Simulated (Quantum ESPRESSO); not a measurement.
The Be K edge of atom 2 in Be2B (Fm-3m), with 4 B at 2.02 Å and 6 Be at 2.33 Å (10-fold, site symmetry -43m), was computed in 2 ways: excited-electron core hole (neutral cell) and no core hole. Program and functional: Quantum ESPRESSO XSpectra, LDA, Lorentzian half width 0.3 eV up to 4 eV, rising linearly to 2.5 eV at 25 eV; cells of 3 and 18 atoms (the run without a hole in the smaller).

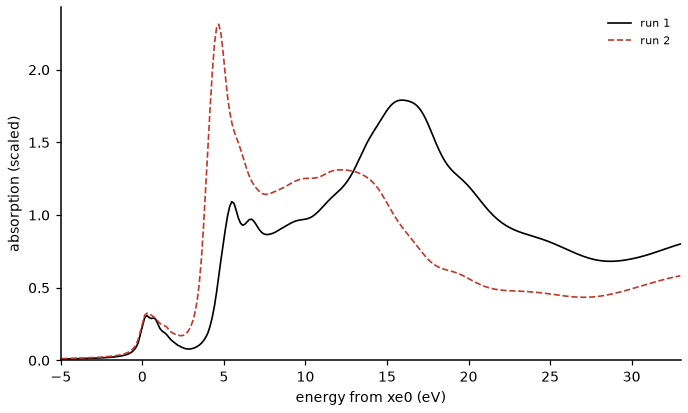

Each run is counted from its own lowest empty level or Fermi level and scaled to a mean of 1 over its first 20 eV.

Which run is which?

Run 1: no core hole (area from −2 to 6 eV 2.3, main maxima 0.3 eV (0.31), 5.5 eV (1.09), 6.7 eV (0.97) and 15.9 eV (1.79)). Run 2: excited-electron core hole (neutral cell) (area from −2 to 6 eV 5.3, main maxima 0.3 eV (0.33), 4.7 eV (2.31) and 12.2 eV (1.31)). With each curve scaled to its own mean, the area from −2 to 6 eV with the hole is 5.3 against 2.3, and the centre of weight from −1 to 20 eV moves by -2.5 eV: the hole pulls the absorber's empty states down.

Measured cost of this study's runs, whether or not they are used above (LDA, Be2B, cutoff 43 Ry), on shared hosts:

| program | run | atoms | k-mesh | core hole | hardware | wall time |
| --- | --- | --- | --- | --- | --- | --- |
| Quantum ESPRESSO's pw.x | SCF | 3 | 10×10×10 | – | 4 MPI ranks of AMD EPYC 7R43 (Zen 3) | 3.7 s |
| Quantum ESPRESSO's xspectra.x | a stored spectrum broadened anew | 3 | 11×11×11 | – | 1 thread of AMD EPYC 7R43 (Zen 3) | 13 s |
| Quantum ESPRESSO's pw.x | SCF | 18 | 5×5×5 | XCH | 4 MPI ranks of AMD EPYC 7R43 (Zen 3) | 53 s |
| Quantum ESPRESSO's xspectra.x | a stored spectrum broadened anew | 18 | 6×6×6 | XCH | 1 thread of AMD EPYC 7R43 (Zen 3) | 7.7 s |

Each time is that of one step. Some steps read the files of earlier runs, which need not all be listed here.

[Hosts, paths, dates, database ids (printed as entryN), source tags and the programs' standing remarks are cut or masked in the printed files.]

[Lists of maxima count a maximum above −3 eV only where it reaches 4 % of the highest in the window and stands out from its surroundings by 2 % of it (1.5 % where it reaches 55 %); shoulders and weaker maxima are passed over, and of the rest the first, up to two pre-edge ones and the few strongest are named.]

[This study's Quantum ESPRESSO runs used version 7.5.]
